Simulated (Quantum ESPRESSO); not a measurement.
# NaI (Fm-3m): potentials for phonons, part 2 of 3

Wanted: the same phonon run on NaI (Fm-3m) at several levels.

Quantum ESPRESSO 7.5; DFT LDA, scalar-relativistic, plane waves, PseudoDojo norm-conserving pseudopotentials.

So far. Step 2 (A first look): A gap of 3.3 eV opens on this mesh, so the crystal is taken as an insulator; the start stands at -1.6 GPa. Step 4 (Self-consistent run for the response): The cell stands at 0.001 GPa, close enough for phonons.

### Step 5. Linear response at Γ

At q = 0 one unit cell holds all displacements; symmetry groups them into irreducible representations that are solved one by one. The response to a field gives ε∞ and the Born charges, which polar modes need.

Contents of ph.in:

```
phonons
 &inputph
    prefix='x',
    outdir='./tmp',
    fildyn='g.dyn',
    tr2_ph=1.0d-18,
    epsil=.true.,
 /
0.000000000000 0.000000000000 0.000000000000
```

On the command line:

```bash
$ OMP_NUM_THREADS=1 mpirun -n 4 ph.x -nk 4 -in ph.in > ph.out
```

Log:

```text
[banners, grids, parts of the stress and lines that vanish by symmetry left out]
[banner, memory and clock lines left out]
Program PHONON v.7.5

     ./tmp/x.save/

     IMPORTANT: XC functional enforced from input :
     Exchange-correlation= PW
                           (   1   4   0   0   0   0   0)
     Any further DFT definition will be discarded
     Please, verify this is what you really want

     G-vector sticks info

     Reading collected, re-writing distributed wavefunctions in ./tmp/

     Number and degeneracy of irreps per q-point
       N         xq(1)         xq(2)         xq(3)   N irreps
       1   0.000000000   0.000000000   0.000000000       2
        3   3

     Calculation of q =    0.0000000   0.0000000   0.0000000

     phonons

     bravais-lattice index     =            0
     lattice parameter (alat)  =       8.3679  a.u.
     unit-cell volume          =     414.3221 (a.u.)^3
     number of atoms/cell      =            2
     number of atomic types    =            2
     kinetic-energy cut-off    =      88.0000  Ry
     charge density cut-off    =     352.0000  Ry
     convergence threshold     =      1.0E-18
     beta                      =       0.7000
     number of iterations used =            4
     Exchange-correlation= PW
                           (   1   4   0   0   0   0   0)

     celldm(1)=    8.36792  celldm(2)=    0.00000  celldm(3)=    0.00000
     celldm(4)=    0.00000  celldm(5)=    0.00000  celldm(6)=    0.00000

     crystal axes: (cart. coord. in units of alat)
               a(1) = ( -0.7071  0.0000  0.7071 )
               a(2) = (  0.0000  0.7071  0.7071 )
               a(3) = ( -0.7071  0.7071  0.0000 )

     reciprocal axes: (cart. coord. in units 2 pi/alat)
               b(1) = ( -0.7071 -0.7071  0.7071 )
               b(2) = (  0.7071  0.7071  0.7071 )
               b(3) = ( -0.7071  0.7071 -0.7071 )

     Atoms inside the unit cell:

     Cartesian axes

     site n.  atom      mass           positions (alat units)
        1  Na     22.9898   tau(    1) = (    0.00000    0.00000    0.00000  )
        2  I     126.9045   tau(    2) = (   -0.70711    0.70711    0.70711  )

     Computing dynamical matrix for
                    q = (   0.0000000   0.0000000   0.0000000 )

     49 Sym.Ops. (with q -> -q+G )

     G cutoff =  624.3359  (  45911 G-vectors)     FFT grid: ( 50, 50, 50)
     number of k points=    29
                       cart. coord. in units 2pi/alat
        k(    1) = (   0.0000000   0.0000000   0.0000000), wk =   0.0039062
        k(    2) = (  -0.0883883   0.0883883  -0.0883883), wk =   0.0312500
        k(    3) = (  -0.1767767   0.1767767  -0.1767767), wk =   0.0312500
        [... further k-points left out ...]

     PseudoPot. # 1 for Na read from file:
     ./pseudo/Na.upf
     Pseudo is Norm-conserving, Zval =  9.0
     Using radial grid of 1968 points,  4 beta functions with:
                l(1) =   0
                l(2) =   0
                l(3) =   1
                l(4) =   1

     PseudoPot. # 2 for I  read from file:
     ./pseudo/I.upf
     Pseudo is Norm-conserving + core correction, Zval =  7.0
     Using radial grid of 1182 points,  6 beta functions with:
                l(1) =   0
                l(2) =   0
                l(3) =   1
                l(4) =   1
                l(5) =   2
                l(6) =   2

     Mode symmetry, O_h (m-3m)  point group:

     Electric field:
     Dielectric constant
     Born effective charges as d Force / d E

     Atomic displacements:
     There are    2 irreducible representations

     Representation     1      3 modes -  To be done

     Representation     2      3 modes -  To be done

     Alpha used in Ewald sum =   2.8000

     Electric Fields Calculation

      iter #   1   av.it.:   6.8
      thresh= 1.000E-02 alpha_mix =  0.700 |ddv_scf|^2 =  1.530E-07

      iter #   2   av.it.:  12.3
      thresh= 3.912E-05 alpha_mix =  0.700 |ddv_scf|^2 =  1.519E-08

      iter #   3   av.it.:  12.2
      thresh= 1.232E-05 alpha_mix =  0.700 |ddv_scf|^2 =  5.280E-11

      iter #   4   av.it.:  12.4
      thresh= 7.266E-07 alpha_mix =  0.700 |ddv_scf|^2 =  3.566E-13

      iter #   5   av.it.:  12.7
      thresh= 5.972E-08 alpha_mix =  0.700 |ddv_scf|^2 =  1.585E-15

      iter #   6   av.it.:  12.8
      thresh= 3.981E-09 alpha_mix =  0.700 |ddv_scf|^2 =  1.292E-17

      iter #   7   av.it.:  13.5
      thresh= 3.594E-10 alpha_mix =  0.700 |ddv_scf|^2 =  7.660E-20

     End of electric fields calculation

          Dielectric constant in cartesian axis

          (       3.642596904      -0.000000000      -0.000000000 )
          (      -0.000000000       3.642596904       0.000000000 )
          (      -0.000000000       0.000000000       3.642596904 )

          Effective charges (d Force / dE) in cartesian axis without acoustic sum rule applied (asr)

           atom    1  Na    Mean Z*:        1.16728
      Ex  (        1.16728        0.00000        0.00000 )
      Ey  (       -0.00000        1.16728       -0.00000 )
      Ez  (        0.00000       -0.00000        1.16728 )
           atom    2  I     Mean Z*:       -1.16930
      Ex  (       -1.16930        0.00000        0.00000 )
      Ey  (        0.00000       -1.16930        0.00000 )
      Ez  (        0.00000        0.00000       -1.16930 )

          Effective charges Sum: Mean:       -0.00202
             -0.00202        0.00000        0.00000
              0.00000       -0.00202       -0.00000
              0.00000       -0.00000       -0.00202

          Effective charges (d Force / dE) in cartesian axis with asr applied:
           atom    1  Na    Mean Z*:        1.16829
      E*x (        1.16829       -0.00000       -0.00000 )
      E*y (       -0.00000        1.16829       -0.00000 )
      E*z (       -0.00000       -0.00000        1.16829 )
           atom    2  I     Mean Z*:       -1.16829
      E*x (       -1.16829        0.00000        0.00000 )
      E*y (        0.00000       -1.16829        0.00000 )
      E*z (        0.00000        0.00000       -1.16829 )

     Representation #   1 modes #   1   2   3

     Self-consistent Calculation

      iter #   1   av.it.:   5.9
      thresh= 1.000E-02 alpha_mix =  0.700 |ddv_scf|^2 =  3.844E-08

      iter #   2   av.it.:  12.9
      thresh= 1.961E-05 alpha_mix =  0.700 |ddv_scf|^2 =  3.057E-09

      iter #   3   av.it.:  12.7
      thresh= 5.529E-06 alpha_mix =  0.700 |ddv_scf|^2 =  3.068E-11

      iter #   4   av.it.:  12.8
      thresh= 5.539E-07 alpha_mix =  0.700 |ddv_scf|^2 =  4.380E-14

      iter #   5   av.it.:  13.6
      thresh= 2.093E-08 alpha_mix =  0.700 |ddv_scf|^2 =  1.315E-15

      iter #   6   av.it.:  13.1
      thresh= 3.626E-09 alpha_mix =  0.700 |ddv_scf|^2 =  8.782E-18

      iter #   7   av.it.:  13.7
      thresh= 2.964E-10 alpha_mix =  0.700 |ddv_scf|^2 =  4.921E-20

     End of self-consistent calculation

     Convergence has been achieved

     Representation #   2 modes #   4   5   6

     Self-consistent Calculation

      iter #   1   av.it.:   8.0
      thresh= 1.000E-02 alpha_mix =  0.700 |ddv_scf|^2 =  6.006E-07

      iter #   2   av.it.:  13.6
      thresh= 7.750E-05 alpha_mix =  0.700 |ddv_scf|^2 =  7.506E-09

      iter #   3   av.it.:  13.3
      thresh= 8.664E-06 alpha_mix =  0.700 |ddv_scf|^2 =  5.658E-10

      iter #   4   av.it.:  12.8
      thresh= 2.379E-06 alpha_mix =  0.700 |ddv_scf|^2 =  2.442E-12

      iter #   5   av.it.:  13.7
      thresh= 1.563E-07 alpha_mix =  0.700 |ddv_scf|^2 =  2.166E-14

      iter #   6   av.it.:  13.3
      thresh= 1.472E-08 alpha_mix =  0.700 |ddv_scf|^2 =  7.179E-17

      iter #   7   av.it.:  13.6
      thresh= 8.473E-10 alpha_mix =  0.700 |ddv_scf|^2 =  3.482E-18

      iter #   8   av.it.:  13.7
      thresh= 1.866E-10 alpha_mix =  0.700 |ddv_scf|^2 =  8.636E-21

     End of self-consistent calculation

     Convergence has been achieved

     Number of q in the star =    1
     List of q in the star:
          1   0.000000000   0.000000000   0.000000000

          Dielectric constant in cartesian axis

          (       3.642596904      -0.000000000      -0.000000000 )
          (      -0.000000000       3.642596904       0.000000000 )
          (      -0.000000000       0.000000000       3.642596904 )

          Effective charges (d Force / dE) in cartesian axis without acoustic sum rule applied (asr)

           atom    1  Na    Mean Z*:        1.16728
      Ex  (        1.16728        0.00000        0.00000 )
      Ey  (       -0.00000        1.16728       -0.00000 )
      Ez  (        0.00000       -0.00000        1.16728 )
           atom    2  I     Mean Z*:       -1.16930
      Ex  (       -1.16930        0.00000        0.00000 )
      Ey  (        0.00000       -1.16930        0.00000 )
      Ez  (        0.00000        0.00000       -1.16930 )

          Effective charges Sum: Mean:       -0.00202
             -0.00202        0.00000        0.00000
              0.00000       -0.00202       -0.00000
              0.00000       -0.00000       -0.00202

          Effective charges (d Force / dE) in cartesian axis with asr applied:
           atom    1  Na    Mean Z*:        1.16829
      E*x (        1.16829       -0.00000       -0.00000 )
      E*y (       -0.00000        1.16829       -0.00000 )
      E*z (       -0.00000       -0.00000        1.16829 )
           atom    2  I     Mean Z*:       -1.16829
      E*x (       -1.16829        0.00000        0.00000 )
      E*y (        0.00000       -1.16829        0.00000 )
      E*z (        0.00000        0.00000       -1.16829 )

     Diagonalizing the dynamical matrix

     q = (    0.000000000   0.000000000   0.000000000 )

 **************************************************************************
     freq (    1) =       0.107431 [THz] =       3.583497 [cm-1]
     freq (    2) =       0.107431 [THz] =       3.583497 [cm-1]
     freq (    3) =       0.107431 [THz] =       3.583497 [cm-1]
     freq (    4) =       3.915308 [THz] =     130.600621 [cm-1]
     freq (    5) =       3.915308 [THz] =     130.600621 [cm-1]
     freq (    6) =       3.915308 [THz] =     130.600621 [cm-1]
 **************************************************************************

     Mode symmetry, O_h (m-3m)  point group:

     freq (   1-   3) =          3.6  [cm-1]   --> T_1u G_15  G_4- I
     freq (   4-   6) =        130.6  [cm-1]   --> T_1u G_15  G_4- I
```

The job ended after 3.7 min (4 MPI ranks of Intel Xeon at 2.70GHz, shared host).

This step gave:

```yaml
miss_of_the_charge_sum_rule: 0.002020 e
largest_acoustic_frequency_at_the_zone_centre_before_the_sum_rule: 3.58 cm⁻¹
highest_optical_zone_centre_mode_no_lo_to_term: 130.6 cm⁻¹
lowest_optical_zone_centre_mode: 130.6 cm⁻¹
mean_high_frequency_dielectric_constant: 3.643
largest_born_charge_in_size_third_of_the_trace: 1.169 e
```

Born charge (rows field, columns displacement), before the sum rule (e), principal values of the symmetric part by kind of site:

| atom | atoms with these values | low | middle | high | mean |
| --- | --- | --- | --- | --- | --- |
| Na1 | 1 | 1.17 | 1.17 | 1.17 | 1.17 |
| I2 | 1 | -1.17 | -1.17 | -1.17 | -1.17 |

In full for Na1:

```
1.17 0.00 0.00
0.00 1.17 0.00
0.00 0.00 1.17
```

High-frequency dielectric tensor:

```
3.64 0.00 0.00
0.00 3.64 0.00
0.00 0.00 3.64
```

The acoustic modes at Γ come out as far as 3.6 cm⁻¹ from zero, where they should vanish, a small numerical error; the Born charges miss their sum rule by 0.0020 e, which is good.

### Step 6. Zone-centre analysis

A rigid shift of the crystal must cost nothing, but grids and finite bases break this; the acoustic sum rule is imposed before the matrix is diagonalised again. With Born charges the intensities follow, and the static dielectric tensor.

Contents of dynmat.in:

```
 &input
    fildyn='g.dyn',
    asr='simple',
    fileig='dynmat.eig',
    lperm=.true.,
 /
```

On the command line:

```bash
$ dynmat.x -in dynmat.in > dynmat.out
```

Log:

```text
[banner, memory and clock lines left out]
Program DYNMAT v.7.5

     Reading Dynamical Matrix from file g.dyn
     ...Force constants read
     ...epsilon and Z* read
     A direction for q was not specified:TO-LO splitting will be absent

     Polarizability (A^3 units)
     multiply by 0.531670 for Clausius-Mossotti correction
        12.911079   -0.000000   -0.000000
        -0.000000   12.911079    0.000000
        -0.000000    0.000000   12.911079

     IR activities are in (D/A)^2/amu units

# mode   [cm-1]    [THz]      IR
    1     -0.00   -0.0000    0.0000
    2     -0.00   -0.0000    0.0000
    3      0.00    0.0000    0.0000
    4    130.33    3.9072    1.6179
    5    130.33    3.9072    1.6179
    6    130.33    3.9072    1.6179

Electronic dielectric permittivity tensor (relative, adimensional)
         3.642597   -0.000000   -0.000000
        -0.000000    3.642597    0.000000
        -0.000000    0.000000    3.642597

 ... with zone-center polar mode contributions
         6.951406   -0.000000    0.000000
        -0.000000    6.951406    0.000000
         0.000000    0.000000    6.951406
```

Elapsed: 0.71 s, on 1 thread.

This step gave:

| Item | Value |
| --- | --- |
| highest optical zone-centre mode (no LO-TO term) | 130.3 cm⁻¹ |
| lowest optical zone-centre mode | 130.3 cm⁻¹ |
| mean static dielectric constant | 6.951 |

Unit eigenvectors of the mass-weighted matrix after the sum rule; no LO-TO term. Modes at Γ, with each element's share of the kinetic energy:

| mode | frequency (cm⁻¹) | symmetry | Na % | I % |
| --- | --- | --- | --- | --- |
| 1 | 0.0 | acoustic | 15 | 85 |
| 2 | 0.0 | acoustic | 15 | 85 |
| 3 | 0.0 | acoustic | 15 | 85 |
| 4 | 130.3 | T1u | 85 | 15 |
| 5 | 130.3 | T1u | 85 | 15 |
| 6 | 130.3 | T1u | 85 | 15 |

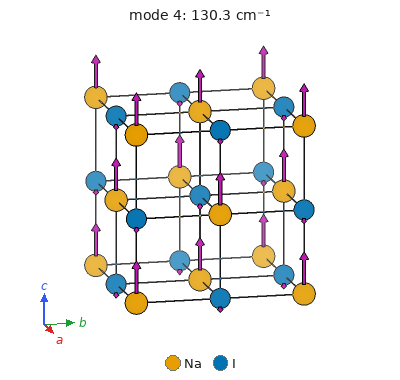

Displacement patterns of mode 4 at Γ; arrows are exaggerated. Some periodic images of atoms are drawn too.

Degenerate modes summed, no LO-TO term. Infrared lines, with heights relative to the strongest:

| position (cm⁻¹) | lines merged | label | IR intensity, relative |
| --- | --- | --- | --- |
| 130 | 3 | T1u | 100 |

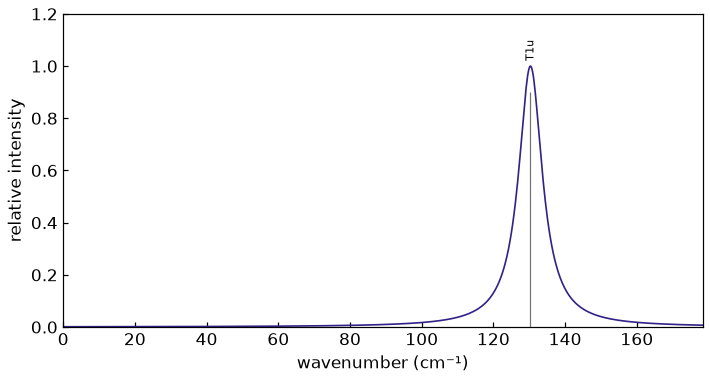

The infrared spectrum, broadened with Lorentzians of width 8 cm⁻¹; bars mark the lines.

Static dielectric tensor (ions relaxed, fixed cell):

```
6.95 0.00 0.00
0.00 6.95 0.00
0.00 0.00 6.95
```

The rule moves no optical mode by more than 0.3 cm⁻¹.

### Step 7. The LO-TO splitting (1 0 0)

A longitudinal polar mode sets up a macroscopic field that stiffens it; the term hangs on the direction from which q goes to zero.

Contents of dynmat.in:

```
 &input
    fildyn='g.dyn',
    asr='simple',
    fileig='dynmat.eig',
    q(1)=1.0,
    q(2)=0.0,
    q(3)=0.0,
 /
```

On the command line:

```bash
$ dynmat.x -in dynmat.in > dynmat.out
```

Log:

```text
[banner, memory and clock lines left out]
Program DYNMAT v.7.5

     Reading Dynamical Matrix from file g.dyn
     ...Force constants read
     ...epsilon and Z* read

     Polarizability (A^3 units)
     multiply by 0.531670 for Clausius-Mossotti correction
        12.911079   -0.000000   -0.000000
        -0.000000   12.911079    0.000000
        -0.000000    0.000000   12.911079

     IR activities are in (D/A)^2/amu units

# mode   [cm-1]    [THz]      IR
    1     -0.00   -0.0000    0.0000
    2      0.00    0.0000    0.0000
    3      0.00    0.0000    0.0000
    4    130.33    3.9072    1.6179
    5    130.33    3.9072    1.6179
    6    180.04    5.3975    1.6179
```

It took 0.67 s on 1 thread.

Read from the output:

```yaml
highest_mode_moved_by_the_lo_to_term: 180.0 cm⁻¹
```

Zone-centre frequencies as printed; negative means imaginary. Modes:

| mode | frequency (cm⁻¹) |
| --- | --- |
| 1 | 0 |
| 2 | 0 |
| 3 | 0 |
| 4 | 130.3 |
| 5 | 130.3 |
| 6 | 180 |

The field moves one mode, from 130 to 180 cm⁻¹; the others stay.

### Step 8. Relaxation, LDA, JTH PAW

Each level has its own equilibrium cell, and frequencies belong to that cell.

The potential files change with the level, under the same file names as before.

This step: DFT LDA, scalar-relativistic, plane waves, JTH PAW pseudopotentials (Quantum ESPRESSO 7.5).

Contents of relax.in:

```
 &control
    calculation='vc-relax',
    prefix='x',
    outdir='./tmp',
    pseudo_dir='./pseudo',
    tprnfor=.true.,
    tstress=.true.,
    forc_conv_thr=2.0d-05,
    etot_conv_thr=1.0d-07,
    nstep=40,
 /
 &system
    ibrav=0,
    nat=2,
    ntyp=2,
    ecutwfc=50.0,
    ecutrho=250.0,
    occupations='fixed',
    nbnd=10,
 /
 &electrons
    conv_thr=1.0d-11,
    mixing_beta=0.7,
    electron_maxstep=100,
 /
 &ions
 /
 &cell
    press_conv_thr=0.2,
 /
ATOMIC_SPECIES
 Na     22.9898  Na.upf
 I     126.9045  I.upf
CELL_PARAMETERS angstrom
    -3.131149700    0.000000000    3.131149700
     0.000000000    3.131149700    3.131149700
    -3.131149700    3.131149700    0.000000000
ATOMIC_POSITIONS crystal
 Na     0.000000000   0.000000000   0.000000000
 I      0.500000000   0.500000000   0.500000000
K_POINTS automatic
 8 8 8 0 0 0
```

On the command line:

```bash
$ OMP_NUM_THREADS=1 mpirun -n 4 pw.x -nk 4 -in relax.in > relax.out
```

Log:

```text
[banners, grids, parts of the stress and lines that vanish by symmetry left out]
[banner, memory and clock lines left out]
Program PWSCF v.7.5

[...]
kinetic-energy cutoff     =      50.0000  Ry
     charge density cutoff     =     250.0000  Ry
     scf convergence threshold =      1.0E-11
[...]
energy convergence thresh.=      1.0E-07
     force convergence thresh. =      2.0E-05
     press convergence thresh. =      2.0E-01
     Exchange-correlation= SLA PW NOGX NOGC
                           (   1   4   0   0   0   0   0)
[...]
48 Sym. Ops., with inversion, found
[...]
number of k points=    29
[...]
End of self-consistent calculation
[...]
highest occupied, lowest unoccupied level (ev):     2.4251    6.0341
!    total energy              =    -475.19956442 Ry
[...]
convergence has been achieved in   9 iterations
[...]
scf convergence threshold =      1.0E-13
[...]
press convergence thresh. =      2.0E-01
     Exchange-correlation= SLA PW NOGX NOGC
                           (   1   4   0   0   0   0   0)
[...]
48 Sym. Ops., with inversion, found
[...]
number of k points=    29
[...]
c_bands:  1 eigenvalues not converged
     c_bands:  1 eigenvalues not converged
[...]
End of self-consistent calculation
[...]
highest occupied, lowest unoccupied level (ev):     2.6031    6.2741
!    total energy              =    -475.19939192 Ry
[...]
convergence has been achieved in  10 iterations
[...]
atom    1 type  1   force =    -0.00000000    0.00000000    0.00000000
     atom    2 type  2   force =     0.00000000   -0.00000000   -0.00000000
     Total force =     0.000000     Total SCF correction =     0.000000
[...]
total   stress  (Ry/bohr**3)                   (kbar)     P=       -0.05
[...]
XML data file, charge density, pseudopotentials, collected wavefunctions
```

It took 33 s on 4 MPI ranks; 2.2 min of CPU time.

Relaxation path:

| step | energy less that of the first step (eV) | largest force (eV/Å) | pressure (GPa) | volume (Å³) |
| --- | --- | --- | --- | --- |
| 1 | 0.0000 | 0.0000 | -0.42 | 61.40 |
| 2 | -0.0003 | 0.0000 | -0.38 | 61.26 |
| 3 | -0.0008 | 0.0000 | -0.31 | 61.06 |
| 4 | -0.0012 | 0.0000 | -0.20 | 60.77 |
| 5 | -0.0016 | 0.0000 | -0.04 | 60.32 |
| 6 | -0.0016 | 0.0000 | 0.00 | 60.21 |
| 7 | -0.0016 | 0.0000 | 0.00 | 60.21 |
| 8 | 0.0023 | 0.0000 | -0.01 | 60.21 |

| conventional cell, symmetrised | before | after | change |
| --- | --- | --- | --- |
| a (Å) | 6.262 | 6.222 | -0.6 % |
| b (Å) | 6.262 | 6.222 | -0.6 % |
| c (Å) | 6.262 | 6.222 | -0.6 % |
| volume (Å³/atom) | 30.70 | 30.11 | -1.9 % |

Final coordinates:

```xyz
2
Lattice="-3.1109 0.0000 3.1109 0.0000 3.1109 3.1109 -3.1109 3.1109 0.0000" Properties=species:S:1:pos:R:3 pbc="T T T"
Na    0.0000    0.0000    0.0000
I    -3.1109    3.1109    3.1109
```

This step gave:

```
volume per atom   : 30.11 Å³
pressure          : -0.005 GPa
gap on the k-mesh : 3.671 eV
```

The volume changes by -1.9 % from the cell with which this run began.

(Continued in part 3 of 3.)

[Host names and launcher messages were left out of these logs when they were recorded.]

[Logs are printed without paths, hosts, clocks, repeated set-up lines and the standing remarks that a program may print on its own settings, such as how far it seeks lower states.]

[Hosts, paths, dates, database ids (printed as entryN), source tags and the programs' standing remarks are cut or masked in the printed files.]
